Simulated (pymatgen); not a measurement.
# Diffraction lines of Fe₂O₃

Fe₂O₃ is monoclinic, space group C2/c (No. 15). The X-ray powder pattern was calculated from the crystal structure from 5° to 60° for Cu Kα radiation (1.5418 Å) (kinematic theory, neutral, spherical atoms, the atoms at rest). Lines under 1 % of the strongest are left out.

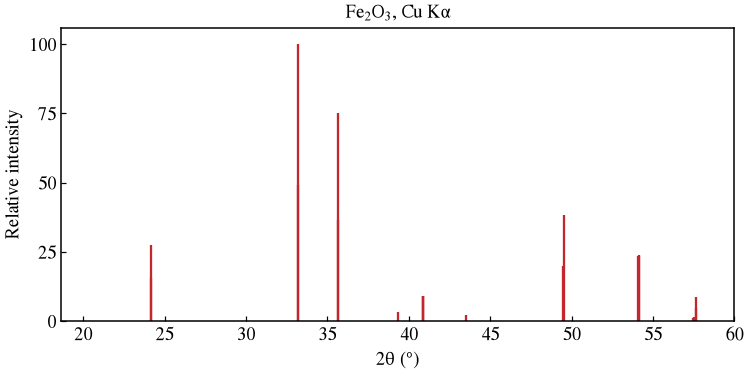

**What d belongs to the highest line, at 2θ = 33.18°?** d = λ / (2 sin θ) = 1.5418 / (2 × sin 16.590°) = 2.700 Å; the planes are (111).

**Where would the line at 49.50° stand with Mo Kα radiation (0.71073 Å)?** The spacing stays at 1.841 Å, so sin θ = 0.71073 / (2 × 1.841) = 0.1930 and 2θ = 22.3°.

Measured cost: 2.3 s on 1 thread of Arm Neoverse N1, shared host (pymatgen, X-ray powder pattern, Fe2O3).
